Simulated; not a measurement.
**Single-point calculation of BiSi15C16 (part 1 of 2)**

- system: BiSi15C16 (defect cell, 32 atoms in the cell)
- method: DFT, PBE, plane waves, PAW, spin-polarised

The structure derives from a Materials Project entry.

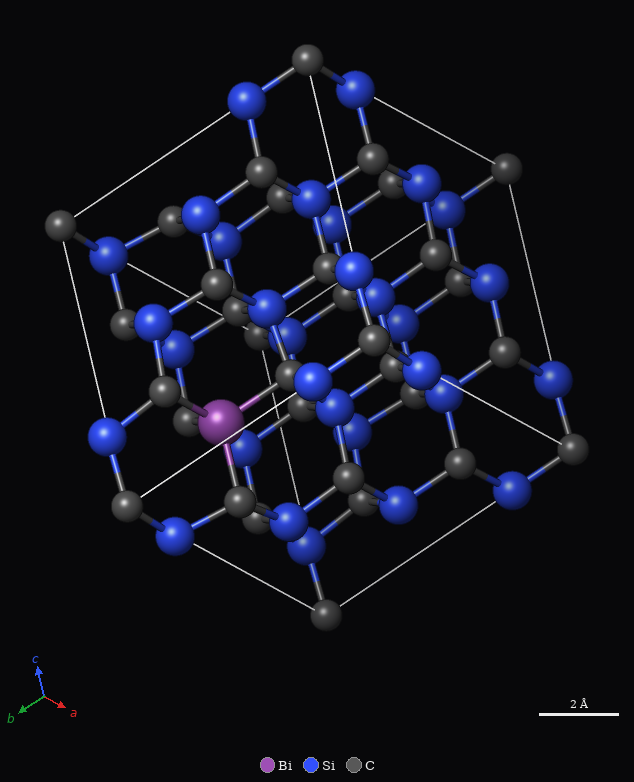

*The structure (ball-and-stick view of the cell of the calculation, seen at an oblique angle).*

Near neighbours in the crystal (not all of them lie inside the picture): Bi has 4 C at 2.15 Å; Si has 4 C at 1.87 to 1.89 Å; C has 1 Bi at 2.15 Å and 3 Si at 1.88 Å; C has 4 Si at 1.87 to 1.89 Å.

The input:
```yaml
crystal:
  lattice:
    - [-4.3797259396, -4.3797259396, 4.3797259396]
    - [4.3797259396, -4.3797259396, -4.3797259396]
    - [4.3797259396, 4.3797259396, 4.3797259396]
  atoms:
    - { symbol: Bi, position: [0.25, 0.75, 0.25], spin: 0.2 }
    - { symbol: Si, position: [-0.0050524077, 0.75, 0.5051412388] }
    - { symbol: Si, position: [0.5051412388, 0.4949475923, 0.25] }
    - { symbol: Si, position: [0.25, 0.4949475923, 0.5051412388] }
    - { symbol: Si, position: [-0.0051412388, 0.4948587612, 0.7398063535] }
    - { symbol: Si, position: [0.75, 0.75, 0.75] }
    - { symbol: Si, position: [0.5051412388, 0.75, -0.0050524077] }
    - { symbol: Si, position: [-0.0050524077, 0.0051412388, 0.25] }
    - { symbol: Si, position: [0.75, 0.25, 0.25] }
    - { symbol: Si, position: [0.5050524077, 0.2601936465, 0.5050524077] }
    - { symbol: Si, position: [0.25, 0.25, 0.75] }
    - { symbol: Si, position: [-0.0051412388, 0.2398063535, -0.0051412388] }
    - { symbol: Si, position: [0.7398063535, 0.4948587612, -0.0051412388] }
    - { symbol: Si, position: [0.7601936465, 0.0050524077, 0.5050524077] }
    - { symbol: Si, position: [0.5050524077, 0.0050524077, 0.7601936465] }
    - { symbol: Si, position: [0.25, 0.0051412388, -0.0050524077] }
    - { symbol: C, position: [0.25, 0.4667218202, 0.25], spin: 0.2 }
    - { symbol: C, position: [-0.0015392883, 0.4984607117, 0.4953466077] }
    - { symbol: C, position: [0.5015392883, 0.2468858959, 0.25] }
    - { symbol: C, position: [0.25, 0.2468858959, 0.5015392883] }
    - { symbol: C, position: [0.0046533923, 0.2531141041, 0.7531141041] }
    - { symbol: C, position: [0.7531141041, 0.5046533923, 0.7531141041] }
    - { symbol: C, position: [0.4953466077, 0.4984607117, -0.0015392883] }
    - { symbol: C, position: [0.9667218202, 0.75, 0.25], spin: 0.2 }
    - { symbol: C, position: [0.7468858959, 0.0015392883, 0.25] }
    - { symbol: C, position: [0.5332781798, 0.0332781798, 0.5332781798], spin: 0.2 }
    - { symbol: C, position: [0.25, 0.0015392883, 0.7468858959] }
    - { symbol: C, position: [-0.0015392883, -0.0046533923, -0.0015392883] }
    - { symbol: C, position: [0.7531141041, 0.2531141041, 0.0046533923] }
    - { symbol: C, position: [0.7468858959, 0.75, 0.5015392883] }
    - { symbol: C, position: [0.5015392883, 0.75, 0.7468858959] }
    - { symbol: C, position: [0.25, 0.75, -0.0332781798], spin: 0.2 }
  host:
    lattice:
      - [0.0, 2.1898629698, 2.1898629698]
      - [2.1898629698, 0.0, 2.1898629698]
      - [2.1898629698, 2.1898629698, 0.0]
    atoms:
      - { symbol: Si, position: [0.25, 0.25, 0.25] }
      - { symbol: C, position: [0.0, 0.0, 0.0] }
basis:
  xc_grid: 2
kpoints:
  mp_grid: { grid: [2, 2, 2], shift: [0.5, 0.5, 0.5] }
hamiltonian:
  xc: pbe
scf:
  occupations: { method: gaussian, width: 0.02 }
  lower_state_search: "off"
output:
  forces: true
  eigenvalues: true
magnetization:
  spin_polarized: true
accuracy: low
```

Hardware: 8 threads of Arm Neoverse V1, 24 GiB of memory available, shared host.

Run as:
```bash
dft run input.yaml --threads 8 --pin off --max-ram 16384MiB --backend cpu --events-out ev --progress --plain --runs-dir out
```

The program's output:
```
Engine: dft, aarch64-unknown-linux-gnu
Pseudopotentials: kind: paw
Pseudopotential: Bi, paw, valence charge 15, recommended cutoff 420 eV (normal), Bi.paw
Pseudopotential: Si, paw, valence charge 4, recommended cutoff 420 eV (normal), Si.paw
Pseudopotential: C, paw, valence charge 4, recommended cutoff 420 eV (normal), C.paw
Functional definition: PBE
  parameter kappa = 0.804
  parameter beta = 0.06672455060314922
  exchange = pbe_x(kappa = kappa, mu = beta*pi^2/3)
  correlation = pbe_c(beta = beta)
Crystal: 32 atoms, lattice volume = 336.048 Å³
Basis set: ecut = 420 eV, 6603 PW (Γ), exchange–correlation on 108×108×108 points (8 copies of the dense FFT grid, shifted against one another)
Bands: 102, of which v1, the nominal top of the filled ones, is band 70 counted from 1 (69 counted from 0)
Symmetry: 24 space group operations
Space group: I-43m (ITA 217), of the structure as read, at distance tolerance 7.0e-5 Å
Magnetic group: BNS 217.78 (UNI 1580), of the structure as read, at distance tolerance 7.0e-5 Å
k-points: 2 of 8 (time reversal used)
Non-local potential: Bi, projectors of the file, l = 0: 2, l = 1: 2, l = 2: 2, l = 3: 2
Non-local potential: Si, projectors of the file, l = 0: 2, l = 1: 2, l = 2: 2
Non-local potential: C, projectors of the file, l = 0: 2, l = 1: 2, l = 2: 1
PAW form: soft (Blöchl's): semilocal exchange-correlation on the pseudo side does not see the compensation charge
PAW one-centre angular grid: Bi, 590 points (default); XC on 64 Gauss nodes
PAW one-centre angular grid: Si, 110 points (default); XC on 64 Gauss nodes
PAW one-centre angular grid: C, 110 points (default); XC on 64 Gauss nodes
Initial density: superposition of atomic densities (chi_scale 0.1, normalization cell)
Starting moments: Σ|m| = 1 μB on 5 of 32 sites
Initial wavefunctions: pseudopotential atomic-orbital guess
Functional: x = pbe(κ = 0.804, μ = 0.2195149727645171), c = pbe(β = 0.06672455060314922)
SCF iter   1: F=—  HF=-25977.843590 eV  |F-HF|=—  |Δ(HF+E_count)|=         —  Δρ=7.62e-2 (↑7.38e-2 ↓7.62e-2)  dr2=9.56e1  dr2_m=5.17e-2  M=0.386 μB ∫|m|=0.411 μB  β_m=0.30  ethr=3.10e-3  ⟨swp⟩=6.5  Hψ=1865  notcnv=0  defer=23
preconditioner: auto → Resta (q_TF=auto, 2.355 Å⁻¹)  ε∞=4.0  [insulator: Δε(μ)=0.023 eV  Ē_g=13.693 eV  σ=0.020 eV  W_gap=0.51  n_scr=78 (ndim 8)  ℏωp=23.9 eV  f_vac=0.000  D(μ)=28.23/eV (n_scr^D=320)  ε∞_Penn≈4.0]
spin=Collinear: Resta preconditioning applied to the charge; magnetization (m = ρ↑ − ρ↓) channel mixes plain (no charge-response kernel on spin).
SCF iter   2: F=—  HF=-25957.295424 eV  |F-HF|=—  |Δ(HF+E_count)|=    2.05e1  Δρ=4.21e-2 (↑4.04e-2 ↓4.21e-2)  dr2=2.86e1  dr2_m=2.80e-2  M=0.424 μB ∫|m|=0.435 μB  β_m=0.30  ethr=3.10e-3  ⟨swp⟩=3.0  Hψ=781  notcnv=0  defer=103
SCF iter   3: F=—  HF=-25949.250249 eV  |F-HF|=—  |Δ(HF+E_count)|=    8.05e0  Δρ=1.44e-2 (↑1.43e-2 ↓1.44e-2)  dr2=1.56e0  dr2_m=1.50e-2  M=0.480 μB ∫|m|=0.486 μB  β_m=0.30  ethr=3.10e-3  ⟨swp⟩=3.2  Hψ=702  notcnv=0  defer=103
SCF iter   4: F=—  HF=-25949.011114 eV  |F-HF|=—  |Δ(HF+E_count)|=   2.39e-1  Δρ=3.64e-3 (↑3.64e-3 ↓3.47e-3)  dr2=8.94e-2  dr2_m=8.45e-3  M=0.497 μB ∫|m|=0.501 μB  β_m=0.30  ethr=1.12e-3  ⟨swp⟩=2.2  Hψ=455  notcnv=0  defer=108
SCF iter   5: F=—  HF=-25949.030846 eV  |F-HF|=—  |Δ(HF+E_count)|=   1.97e-2  Δρ=1.70e-3 (↑1.68e-3 ↓1.70e-3)  dr2=1.11e-2  dr2_m=4.73e-3  M=0.500 μB ∫|m|=0.504 μB  β_m=0.30  ethr=6.43e-5  ⟨swp⟩=3.0  Hψ=566  notcnv=0  defer=108
SCF iter   6: F=—  HF=-25949.036669 eV  |F-HF|=—  |Δ(HF+E_count)|=   5.82e-3  Δρ=1.04e-3 (↑9.09e-4 ↓1.04e-3)  dr2=1.50e-3  dr2_m=2.71e-3  M=0.500 μB ∫|m|=0.504 μB  β_m=0.30  ethr=7.96e-6  ⟨swp⟩=3.2  Hψ=611  notcnv=0  defer=108
SCF iter   7: F=—  HF=-25949.037529 eV  |F-HF|=—  |Δ(HF+E_count)|=   8.59e-4  Δρ=7.46e-4 (↑7.16e-4 ↓7.46e-4)  dr2=3.52e-4  dr2_m=1.56e-3  M=0.500 μB ∫|m|=0.505 μB  β_m=0.30  ethr=1.08e-6  ⟨swp⟩=2.2  Hψ=517  notcnv=0  defer=108
Mixer restart at iter 7: flushing history
spin-set hold released at iteration 7 (site moments contracting): the magnetisation degrees of freedom join the quasi-Newton model from the next iteration; the mixer history was flushed
SCF iter   8: F=—  HF=-25949.038376 eV  |F-HF|=—  |Δ(HF+E_count)|=   8.47e-4  Δρ=5.68e-4 (↑5.45e-4 ↓5.68e-4)  dr2=1.67e-4  dr2_m=9.11e-4  M=0.500 μB ∫|m|=0.507 μB  β_m=0.65  ethr=2.53e-7  ⟨swp⟩=2.0  Hψ=557  notcnv=0  defer=108
SCF iter   9: F=—  HF=-25949.039702 eV  |F-HF|=—  |Δ(HF+E_count)|=   1.33e-3  Δρ=6.46e-5 (↑6.46e-5 ↓5.74e-5)  dr2=2.16e-6  dr2_m=1.10e-5  M=0.500 μB ∫|m|=0.521 μB  β_m=0.82  ethr=1.20e-7  ⟨swp⟩=3.8  Hψ=771  notcnv=0  defer=108
SCF iter  10: F=—  HF=-25949.039609 eV  |F-HF|=—  |Δ(HF+E_count)|=   9.28e-5  Δρ=1.51e-5 (↑9.08e-6 ↓1.51e-5)  dr2=6.35e-7  dr2_m=3.64e-7  M=0.500 μB ∫|m|=0.525 μB  β_m=0.85  ethr=1.55e-9  ⟨swp⟩=2.8  Hψ=819  notcnv=0  defer=108
iter 11 did not close the SCF: its close was put off for a magnetic moment that had not settled (scf_convergence_deferred on its scf_iter line)
SCF iter  11: F=-25949.039609 eV  HF=-25949.039609 eV  |F-HF|=6.17e-8  |Δ(HF+E_count)|=   4.44e-7  Δρ=3.58e-6 (↑3.58e-6 ↓2.84e-6)  dr2=9.90e-8  dr2_m=1.41e-8  M=0.500 μB ∫|m|=0.526 μB  β_m=0.79  ethr=7.19e-11  ⟨swp⟩=14.2  Hψ=2787  notcnv=0
iter 12 did not close the SCF: its close was put off for a magnetic moment that had not settled (scf_convergence_deferred on its scf_iter line)
SCF iter  12: F=-25949.039609 eV  HF=-25949.039609 eV  |F-HF|=2.86e-9  |Δ(HF+E_count)|=   3.98e-9  Δρ=8.02e-7 (↑8.02e-7 ↓6.72e-7)  dr2=3.73e-10  dr2_m=1.56e-9  M=0.500 μB ∫|m|=0.526 μB  β_m=0.89  ethr=7.12e-11  ⟨swp⟩=2.0  Hψ=1162  notcnv=0
SCF iter  13: F=-25949.039609 eV  HF=-25949.039609 eV  |F-HF|=4.00e-11  |Δ(HF+E_count)|=   3.73e-9  Δρ=2.04e-7 (↑8.92e-8 ↓2.04e-7)  dr2=1.76e-10  dr2_m=4.12e-11  M=0.500 μB ∫|m|=0.526 μB  ethr=1.00e-12  ⟨swp⟩=1.0  Hψ=1002  notcnv=0
SCF 1 converged in 13 iterations: F = -25949.039609 eV  dr2 = 1.76e-10
  greatest PAW one-centre occupation: 0.988 electrons in one spin orbital (limit 2), on the Bi atom at site 0 (counted from 0), in its partial waves of l = 2
```

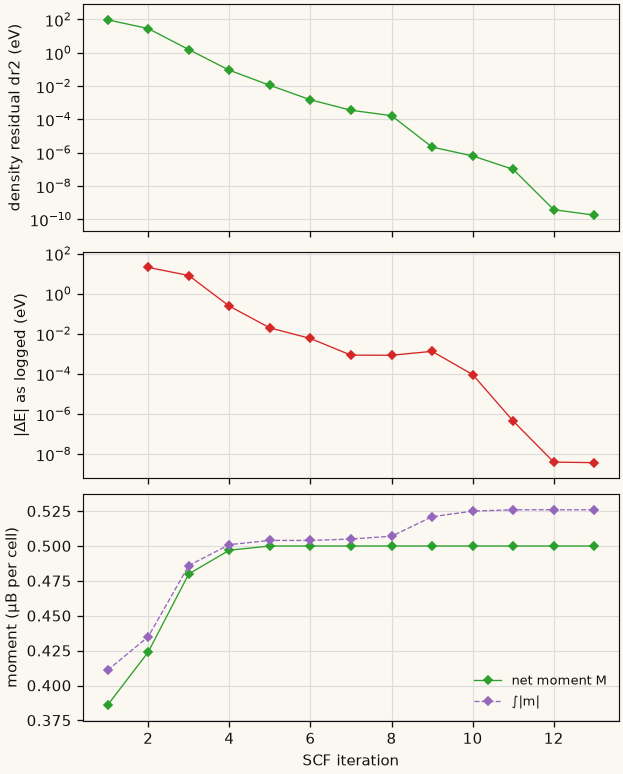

*Convergence of the self-consistent field: density residual dr2, size of the energy change and magnetic moment against the SCF iteration.*

The residual falls at every step. The net moment goes from 0.4 to 0.5 μB per cell.

```
SCF converged after 13 iterations
Magnetization: 0.5000 μB (69.7500 up, 69.2500 down)
Absolute magnetization: 0.5286 μB (∫|ρ↑−ρ↓|, with the PAW one-centre terms)
Spin contamination: 0.0004 ħ² per cell (⟨S²⟩ above its minimum at these occupations)
Per-site moments (μB) at R_I (Å): [(0.004774835756254702, 0.8864303943217045), (0.003953114971366008, 0.7725474625977705), (0.003953114971365939, 0.7725474625977706), (0.003953114971365934, 0.7725474625977706), (0.003953114971365933, 0.7725474625977706), (0.0037699178158372313, 0.7742863296284632), (0.003953114971366002, 0.7725474625977706), (0.003953114971365928, 0.7725474625977705), (0.003769917815837104, 0.7742863296284632), (0.003953114971365963, 0.7725474625977706), (0.0037699178158370826, 0.7742863296284632), (0.003953114971365962, 0.7725474625977707), (0.00395311497136591, 0.7725474625977704), (0.003953114971365857, 0.7725474625977705), (0.003953114971365871, 0.7725474625977703), (0.003953114971365928, 0.7725474625977705), (0.001380380536961688, 0.7734392367140296), (-0.00016851013892029082, 0.7725474625977706), (-0.00016851013892027234, 0.7725474625977706), (-0.00016851013892023485, 0.7725474625977706), (-0.00016851013892024304, 0.7725474625977705), (-0.00016851013892032546, 0.7725474625977706), (-0.00016851013892034175, 0.7725474625977704), (0.0013803805369617108, 0.7734392367140297), (-0.00016851013892034823, 0.7725474625977705), (0.0013803805369616677, 0.7734392367140298), (-0.0001685101389203366, 0.7725474625977705), (-0.00016851013892032348, 0.7725474625977707), (-0.00016851013892026063, 0.7725474625977703), (-0.00016851013892020612, 0.7725474625977705), (-0.0001685101389202347, 0.7725474625977706), (0.0013803805369617618, 0.7734392367140296)]
Free energy (F): -25949.039609 eV
```

The run behind this (32 atoms in its input) took 4.7 s of wall time on 8 threads of Arm Neoverse V1. The machine was shared, so the time is rough. The program was a development build.
